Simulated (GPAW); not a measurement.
# Bands by layer and vacuum level of monolayer H-NiS2, part 2 of 4

How far below the vacuum do the levels of monolayer H-NiS2 lie, and where along the normal do they sit?

GPAW 26.7.0; DFT, PBEsol, PAW datasets of GPAW, plane waves, scalar-relativistic.

So far. Step 2 (The crystal that the slab is cut from): The starting moments died away, so the state found is non-magnetic.

## Step 3: Relaxation

System of this step: NiS2. The cell holds 3 atoms: 2 S and 1 Ni. Its edges and angles: a = 3.516 Å, b = 3.516 Å, c = 17.143 Å, α = 90.0°, β = 90.0°, γ = 120.0°. It derives from NiS2. How the cell was made: sheets cut from a layered crystal; 1 sheet. Regions: L1, 1 atom (1 S); L2, 1 atom (1 Ni); L3, 1 atom (1 S). Vacuum lies along c.

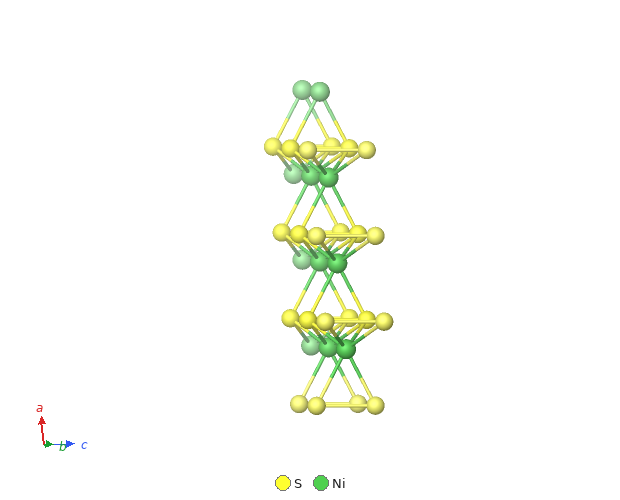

The cell of this step (sulfur yellow, nickel green). 3×2×1 cells are drawn. Some periodic images of atoms are drawn too.

Levels and vacuum steps follow bond lengths, so the atoms are relaxed first.

Input file run.py:

```python
import json
import numpy as np
from ase import Atoms
from ase.parallel import paropen
from gpaw import GPAW, PW, FermiDirac, Mixer, MixerDif, setup_paths
from ase.constraints import FixAtoms
from ase.optimize import BFGS
from ase.filters import FrechetCellFilter

setup_paths.insert(0, '.')
atoms = Atoms(['S', 'Ni', 'S'],
              cell=[[3.516258, 0.0, 0.0], [-1.758129, 3.045169, 0.0], [0.0, 0.0, 17.143441]],
              scaled_positions=[[0.666667, 0.333333, 0.562515], [0.333333, 0.666667, 0.5], [0.666667, 0.333333, 0.437485]],
              pbc=(True, True, True),
              magmoms=[0.0, 1.0, 0.0])
params = dict(mode=PW(420),
              xc='PBEsol',
              kpts={'size': (12, 12, 1), 'gamma': True},
              occupations=FermiDirac(0.05),
              nbands=-8,
              maxiter=200,
              txt='gs.txt',
              mixer=MixerDif(0.05, 8, 80))
atoms.calc = calc = GPAW(**params)
opt = BFGS(FrechetCellFilter(atoms, mask=[1, 1, 0, 0, 0, 1]), trajectory='relax.traj', logfile='relax.log')
done = opt.run(fmax=0.03, steps=45)
atoms.get_potential_energy()
ef = calc.get_fermi_level()
nk, ns = len(calc.get_ibz_k_points()), calc.get_number_of_spins()
out = dict(free=atoms.get_potential_energy(force_consistent=True), ef=ef, nel=calc.get_number_of_electrons(), cell=atoms.cell[:], frac=atoms.get_scaled_positions(wrap=False),
           eig=[[calc.get_eigenvalues(k, s) for k in range(nk)] for s in range(ns)], forces=atoms.get_forces(apply_constraint=False), moments=atoms.get_magnetic_moments(), done=bool(done))
out['v'] = calc.get_electrostatic_potential().mean(axis=(0, 1))
with paropen('out.json', 'w') as f:
    json.dump(out, f, default=lambda a: a.tolist())
```

Started as:

```
gpaw-setup -f PBEsol S > setup.log
gpaw-setup -f PBEsol Ni > setup.log
OMP_NUM_THREADS=1 mpirun -n 4 gpaw python run.py > run.log
```

Numbers of over 12 decimals in the logs are rounded to 6 here.

Output:

```text
__  _  _
 | _ |_)|_||  |
 |__||  | ||/\| - 26.7.0

units:  Angstrom and eV
cores:  4
OpenMP: True

Versions:

Paths:

Git-hashes:

OMP_NUM_THREADS: 1

Environment variables:
  GPAW_CPUPY:          False
  GPAW_DEBUG:          False
  GPAW_MPI_BACKEND:    cgpaw
  GPAW_MPI_OPTIONS:    None
  GPAW_NO_C_EXTENSION: False
  GPAW_NO_GPU_MPI:     False
  GPAW_TRACE:          False
  GPAW_USE_GPUS:       False

Input parameters:
  mode=PW(ecut=420.0),
  kpts=MonkhorstPack(size=(12, 12, 1), gamma=True),
  maxiter=200,
  mixer=Pulay(name='pulay', nmaxold=8, beta=0.05, weight=80, sigma=0.015, g_ss=None),
  nbands=-8,
  occupations=Occupations(name='fermi-dirac', width=0.05, fixmagmom=False),
  xc=XC(name='PBEsol')

Diagonalizing LCAO Hamiltonian
Converting LCAO to pw mode

           S
        Ni

           S

Atoms  # Å, Bohr magnetons
|   | symbol |         x |        y |        z |    initial magnetic moments |
|---|--------|-----------|----------|----------|-----------------------------|
| 0 |      S |  1.758131 | 1.015055 | 9.643443 | ( 0.0000,  0.0000,  0.0000) |
| 1 |     Ni | -0.000002 | 2.030114 | 8.571720 | ( 0.0000,  0.0000,  1.0000) |
| 2 |      S |  1.758131 | 1.015055 | 7.499998 | ( 0.0000,  0.0000,  0.0000) |

Unit cell  # Å
| periodic |         x |        y |         z |   lengths |     angles |
|----------|-----------|----------|-----------|-----------|------------|
|      yes |  3.516258 | 0.000000 |  0.000000 |  3.516258 |  90.000000 |
|      yes | -1.758129 | 3.045169 |  0.000000 |  3.516258 |  90.000000 |
|      yes |  0.000000 | 0.000000 | 17.143441 | 17.143441 | 119.999998 |

Number of symmetries: 2
Symmetry operations  # r_c * U_cc + t_c -> r_c
|   | kind |            matrix            |
|---|------|------------------------------|
| 0 |  E   |  1, 0, 0,  0, 1, 0,  0, 0, 1 |
| 1 |  σ   |  1, 0, 0,  0, 1, 0,  0, 0,-1 |

BZ-sampling:
  Number of BZ points: 144
  Number of IBZ points: 74

  Monkhorst-Pack size: [12, 12, 1]
  Monkhorst-Pack shift: [0.041667, 0.041667, 0.0]

K-points  # in reciprocal-cell coordinates
|     |                                coordinates |     weight |
|-----|--------------------------------------------|------------|
|   0 | ( -0.00000000,  -0.00000000,   0.00000000) | 0.00694444 |
|   1 | ( -0.00000000,   0.08333333,   0.00000000) | 0.01388889 |
|   2 | ( -0.00000000,   0.16666667,   0.00000000) | 0.01388889 |
|   3 | ( -0.00000000,   0.25000000,   0.00000000) | 0.01388889 |
|   4 | ( -0.00000000,   0.33333333,   0.00000000) | 0.01388889 |
|   5 | ( -0.00000000,   0.41666667,   0.00000000) | 0.01388889 |
|   6 | ( -0.00000000,   0.50000000,   0.00000000) | 0.00694444 |
|   7 | (  0.08333333,  -0.41666667,   0.00000000) | 0.01388889 |
|   8 | (  0.08333333,  -0.33333333,   0.00000000) | 0.01388889 |
|   9 | (  0.08333333,  -0.25000000,   0.00000000) | 0.01388889 |
| ... |                                            |            |
|  73 | (  0.50000000,   0.50000000,   0.00000000) | 0.00694444 |

Plane wave coefficients: 3612
Cutoff: 420.0 eV

Spin-components: 2 (collinear spins)
Bands:           22
Projectors:      16
Spin-degeneracy: 1
Datatype:        complex128

  Storage: CPU
  Wave functions: 185_826_432 bytes (46_456_608 per core)
  Projectors: 97_136_544 bytes (24_284_136 per core)

Parallelization:
  kpt:    4
  domain: 1
  band:   1

Density:
  Valence electrons: 28.0
  Components: 2
  Grid points: [18 18 84]
  Charge: 0.0  # |e|

Potential:
  Grid points: [18 18 84]

species:
  S:
    name:    Sulfur
    Z:       16.0
    valence: 6
    core:    10
    charge:  0.0  # [|e|]
    compensation charges:
      type: gauss
      rc: 0.24  # [Å]
      lmax: 2
    cutoffs:
      filter: 1.77  # [Å]
      core: 1.66  # [Å]
    projectors
    | kind |    occ | energy [eV] | rcut [Å] |
    |------|--------|-------------|----------|
    |   3s |  2.000 |     -17.192 |    0.974 |
    |   3p |  4.000 |      -6.978 |    0.979 |
    |    s |        |      10.020 |    0.974 |
    |    p |        |      20.234 |    0.979 |
    |    d |        |       0.000 |    0.900 |

    Using partial waves for S as LCAO basis

  Ni:
    name:    Nickel
    Z:       28.0
    valence: 16
    core:    12
    charge:  0.0  # [|e|]
    compensation charges:
      type: gauss
      rc: 0.36  # [Å]
      lmax: 2
    cutoffs:
      filter: 2.14  # [Å]
      core: 1.98  # [Å]
    projectors
    | kind |    occ | energy [eV] | rcut [Å] |
    |------|--------|-------------|----------|
    |   4s |  2.000 |      -5.661 |    1.164 |
    |   3p |  6.000 |     -71.261 |    1.207 |
    |   4p |  0.000 |      -1.193 |    1.207 |
    |   3d |  8.000 |      -8.901 |    1.138 |
    |    s |        |      21.550 |    1.164 |
    |    d |        |      18.310 |    1.138 |

    Using partial waves for Ni as LCAO basis

Reference energy: -63012.987490  # eV

eigensolver:
  PPCG
  Converge bands: occupied
  niter=2

density mixing:
  Pulay-Mixer
  Linear mixing parameters: 0.05
  Old densities: 8
  Fourier metric: weight=80, sigma=0.015

occupation numbers:
  Fermi-Dirac:
    width: 0.0500  # eV

poisson solver:
  ecut: 3360.0  # eV

xc functional:
  name: PBEsol with 2 nearest neighbor stencil

Initialization done in: 1.478 s

convergence criteria:
- Maximum [total energy] change in last 3 cyles: 0.0005 eV / valence electron
- Maximum integral of absolute [dens]ity change: 0.0001 electrons / valence electron
- Maximum integral of absolute [eigenst]ate change: 4e-08 eV^2 / valence electron
maximum number of iterations: 200

SCF iterations
|iter     |     time |      energy | eigst |  dens |  magmom |
|---------|----------|-------------|-------|-------|---------|
|iter:   1|       0s |  -18.053600 | +0.41 |       |  +1.0004|
|iter:   2|       4s |  -17.284767 | -0.81 | -0.95 |  +0.9573|
|iter:   3|       8s |  -16.847843 | -1.14 | -1.05 |  +0.8366|
|iter:   4|      12s |  -16.908183 | -1.57 | -1.22 |  +0.8039|
|iter:   5|      17s |  -17.001915 | -1.22 | -1.20 |  +0.2851|
|iter:   6|      21s |  -16.864265 | -2.36 | -1.40 |  +0.3312|
|iter:   7|      25s |  -16.812228 | -2.33 | -1.54 |  +0.1624|
|iter:   8|      30s |  -16.818383 | -3.16 | -2.09 |  +0.1211|
|iter:   9|      34s |  -16.819260c| -3.12 | -1.99 |  +0.0255|
|iter:  10|      39s |  -16.819438c| -4.09 | -2.48 |  +0.0339|
|iter:  11|      43s |  -16.820128c| -4.42 | -2.54 |  +0.0278|
|iter:  12|      48s |  -16.820421c| -4.86 | -2.77 |  +0.0125|
|iter:  13|      53s |  -16.820523c| -5.12 | -2.99 |  +0.0049|
|iter:  14|      57s |  -16.820536c| -5.54 | -3.29 |  +0.0018|
[...]
Forces  # eV/Ang
|        x |        y |        z |
|----------|----------|----------|
[...]
|  0.00000 |  0.00001 |  0.00000 |  # Ni   1
| -0.00000 | -0.00000 | -0.00085 |  # S    2

Force computation time: 0.227  # s
Interpolating wave functions to new cell

           S
        Ni

           S

Atoms  # Å, Bohr magnetons
|   | symbol |        x |        y |        z |    initial magnetic moments |
|---|--------|----------|----------|----------|-----------------------------|
| 0 |      S | 1.728666 | 0.998044 | 9.645374 | ( 0.0000,  0.0000, -0.0000) |
| 1 |     Ni | 0.000000 | 1.996104 | 8.571720 | ( 0.0000,  0.0000,  0.0000) |
| 2 |      S | 1.728666 | 0.998044 | 7.498067 | ( 0.0000,  0.0000, -0.0000) |

Unit cell  # Å
| periodic |         x |         y |         z |   lengths |     angles |
|----------|-----------|-----------|-----------|-----------|------------|
|      yes |  3.457334 | -0.000002 |  0.000000 |  3.457334 |  90.000000 |
|      yes | -1.728668 |  2.994150 |  0.000000 |  3.457344 |  90.000000 |
|      yes |  0.000000 |  0.000000 | 17.143441 | 17.143441 | 119.999950 |

Number of symmetries: 2
Symmetry operations  # r_c * U_cc + t_c -> r_c
|   | kind |            matrix            |
|---|------|------------------------------|
| 0 |  E   |  1, 0, 0,  0, 1, 0,  0, 0, 1 |
| 1 |  σ   |  1, 0, 0,  0, 1, 0,  0, 0,-1 |

BZ-sampling:
  Number of BZ points: 144
  Number of IBZ points: 74

  Monkhorst-Pack size: [12, 12, 1]
  Monkhorst-Pack shift: [0.041667, 0.041667, 0.0]

K-points  # in reciprocal-cell coordinates
|     |                                coordinates |     weight |
|-----|--------------------------------------------|------------|
[...]
|   3 | ( -0.00000000,   0.25000000,   0.00000000) | 0.01388889 |
|   4 | ( -0.00000000,   0.33333333,   0.00000000) | 0.01388889 |
|   5 | ( -0.00000000,   0.41666667,   0.00000000) | 0.01388889 |
|   6 | ( -0.00000000,   0.50000000,   0.00000000) | 0.00694444 |
|   7 | (  0.08333333,  -0.41666667,   0.00000000) | 0.01388889 |
|   8 | (  0.08333333,  -0.33333333,   0.00000000) | 0.01388889 |
|   9 | (  0.08333333,  -0.25000000,   0.00000000) | 0.01388889 |
| ... |                                            |            |
|  73 | (  0.50000000,   0.50000000,   0.00000000) | 0.00694444 |

Plane wave coefficients: 3487
Cutoff: 420.0 eV

Spin-components: 2 (collinear spins)
Bands:           22
Projectors:      16
Spin-degeneracy: 1
Datatype:        complex128

  Storage: CPU
  Wave functions: 180_200_064 bytes (45_050_016 per core)
  Projectors: 94_195_488 bytes (23_548_872 per core)

Parallelization:
  kpt:    4
  domain: 1
  band:   1

Density:
  Valence electrons: 28.0
  Components: 2
  Grid points: [18 18 84]
  Charge: 0.0  # |e|

Potential:
  Grid points: [18 18 84]

species:
  S:
    name:    Sulfur
    Z:       16.0
    valence: 6
    core:    10
    charge:  0.0  # [|e|]
    compensation charges:
      type: gauss
      rc: 0.24  # [Å]
      lmax: 2
    cutoffs:
      filter: 1.77  # [Å]
      core: 1.66  # [Å]
    projectors
    | kind |    occ | energy [eV] | rcut [Å] |
    |------|--------|-------------|----------|
    |   3s |  2.000 |     -17.192 |    0.974 |
    |   3p |  4.000 |      -6.978 |    0.979 |
    |    s |        |      10.020 |    0.974 |
    |    p |        |      20.234 |    0.979 |
    |    d |        |       0.000 |    0.900 |

    Using partial waves for S as LCAO basis

  Ni:
    name:    Nickel
    Z:       28.0
    valence: 16
    core:    12
    charge:  0.0  # [|e|]
    compensation charges:
      type: gauss
      rc: 0.36  # [Å]
      lmax: 2
    cutoffs:
      filter: 2.14  # [Å]
      core: 1.98  # [Å]
    projectors
    | kind |    occ | energy [eV] | rcut [Å] |
    |------|--------|-------------|----------|
    |   4s |  2.000 |      -5.661 |    1.164 |
    |   3p |  6.000 |     -71.261 |    1.207 |
    |   4p |  0.000 |      -1.193 |    1.207 |
    |   3d |  8.000 |      -8.901 |    1.138 |
    |    s |        |      21.550 |    1.164 |
    |    d |        |      18.310 |    1.138 |

    Using partial waves for Ni as LCAO basis

Reference energy: -63012.987490  # eV

eigensolver:
  PPCG
  Converge bands: occupied
  niter=2

density mixing:
  Pulay-Mixer
  Linear mixing parameters: 0.05
  Old densities: 8
  Fourier metric: weight=80, sigma=0.015

occupation numbers:
  Fermi-Dirac:
    width: 0.0500  # eV

poisson solver:
  ecut: 3360.0  # eV

xc functional:
  name: PBEsol with 2 nearest neighbor stencil

Initialization done in: 0.664 s

convergence criteria:
- Maximum [total energy] change in last 3 cyles: 0.0005 eV / valence electron
- Maximum integral of absolute [dens]ity change: 0.0001 electrons / valence electron
- Maximum integral of absolute [eigenst]ate change: 4e-08 eV^2 / valence electron
maximum number of iterations: 200

SCF iterations
|iter     |     time |      energy | eigst |  dens |  magmom |
|---------|----------|-------------|-------|-------|---------|
|iter:   1|     289s |  -16.869785 | -1.86 |       |  +0.0000|
|iter:   2|     293s |  -16.854272 | -3.16 | -1.88 |  +0.0000|
|iter:   3|     297s |  -16.843573 | -3.32 | -2.03 |  +0.0000|
|iter:   4|     302s |  -16.834411 | -3.09 | -2.23 |  +0.0000|
|iter:   5|     306s |  -16.834309c| -3.82 | -2.79 |  +0.0000|
|iter:   6|     310s |  -16.834016c| -4.75 | -2.87 |  +0.0000|
|iter:   7|     315s |  -16.834009c| -5.78 | -3.40 |  +0.0000|
|iter:   8|     319s |  -16.834003c| -5.94 | -3.45 |  +0.0000|
|iter:   9|     323s |  -16.834002c| -6.38 | -4.16c|  +0.0000|
|iter:  10|     328s |  -16.834003c| -7.39 | -4.25c|  +0.0000|
|iter:  11|     332s |  -16.834003c| -7.81c| -4.58c|  +0.0000|

Converged in 11 steps
SCF loop duration: 47.494 s (4.318 s/step)
Energy contributions relative to reference atoms: (reference = -63012.987490)

Energy contributions:
  Kinetic:          16.511341
  Coulomb:         -13.244765
  Zero:              0.157444
  External:          0.000000
  Xc:              -20.252535
  Entropy:          -0.010978
  Spinorbit:         0.000000
  ----------------------------
  Free energy:     -16.839492
  Extrapolated:    -16.834003

dipole moment: (2.032830, -1.173673, 0.000007)  # |e|*Ang

Total magnetic moment: (0.000000, 0.000000, 0.000000)

Local magnetic moments
|        x |        y |        z |
|----------|----------|----------|
| 0.000000 | 0.000000 | 0.000000 |  # S    0
| 0.000000 | 0.000000 | 0.000000 |  # Ni   1
| 0.000000 | 0.000000 | 0.000000 |  # S    2

Fermi level: -0.776
Eigenvalues  # (at kpt = [-0.000, -0.000, 0.000])
| band index |      eig [eV] | occ [0-1] |      eig [eV] | occ [0-1] |
|------------|---------------|-----------|---------------|-----------|
[...]
|        ... |               |           |               |           |
[...]
|         13 |        -0.681 |     0.130 |        -0.681 |     0.130 |
|         14 |        -0.538 |     0.008 |        -0.538 |     0.008 |
|         15 |        -0.538 |     0.008 |        -0.538 |     0.008 |
|         16 |         1.511 |     0.000 |         1.511 |     0.000 |
|         17 |         2.666 |     0.000 |         2.666 |     0.000 |
|         18 |         3.242 |     0.000 |         3.242 |     0.000 |
|         19 |         3.798 |     0.000 |         3.798 |     0.000 |
|        ... |               |           |               |           |
|         21 |         5.502 |     0.000 |         5.502 |     0.000 |

No gap
No difference between direct/indirect transitions

Stress tensor  # eV/Ang^3
|        x |        y |        z |
|----------|----------|----------|
| 0.000328 | 0.000000 | 0.000000 |
| 0.000000 | 0.000327 | 0.000000 |
| 0.000000 | 0.000000 | 0.001038 |

Stress computation time: 1.859  # s

Forces  # eV/Ang
|        x |        y |        z |
|----------|----------|----------|
| -0.00000 | -0.00000 |  0.00813 |  # S    0
| -0.00000 |  0.00001 |  0.00000 |  # Ni   1
| -0.00000 | -0.00000 | -0.00813 |  # S    2

Force computation time: 0.220  # s
```

It took 5.7 min on 4 MPI ranks of Arm Neoverse V2, shared host.

Relaxation path:

```tsv
step	energy less that of the first step (eV)	largest force (eV/Å)	volume (Å³)
1	0.0000	0.3611	183.57
2	-0.0066	0.2278	182.86
3	-0.0123	0.1773	180.77
4	-0.0130	0.1363	180.61
5	-0.0142	0.0009	178.67
6	-0.0135	0.0081	177.47
```

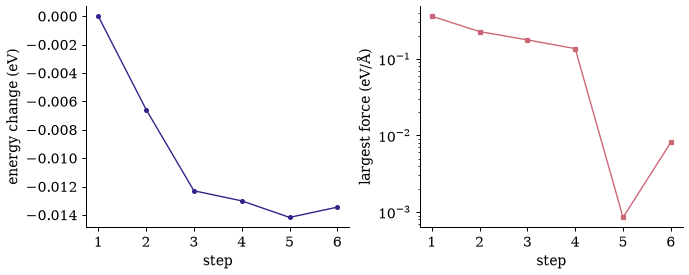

Energy and largest force along the relaxation.

```tsv
cell as run	before	after	change
a (Å)	3.516	3.457	-1.7 %
b (Å)	3.516	3.457	-1.7 %
```

The relaxed structure:

```xyz
3
Lattice="3.4573 0.0000 0.0000 -1.7287 2.9942 0.0000 0.0000 0.0000 17.1434" Properties=species:S:1:pos:R:3
S     1.7287    0.9980    9.6454
Ni    0.0000    1.9961    8.5717
S     1.7287    0.9980    7.4981
```

This step gave:

| Item | Value |
| --- | --- |
| free energy | -16.84 eV |
| Fermi energy | -0.7763 eV |
| work function, upper face | 3.881 eV |
| work function, lower face | 3.881 eV |

The relaxation ends with a reported largest force of 0.0081 eV/Å.

(Part 2 of 4 ends here.)

[Logs are printed without paths, hosts, clocks, repeated set-up lines and the standing remarks that a program may print on its own settings, such as how far it seeks lower states.]

[Hosts, paths, dates, database ids (printed as entryN), source tags and the programs' standing remarks are cut or masked in the printed files.]

[Maps of the electrostatic potential energy from the unnamed code leave out the sawtooth potential of an applied field or a dipole correction, so their vacuum need not be flat; work functions include it.]
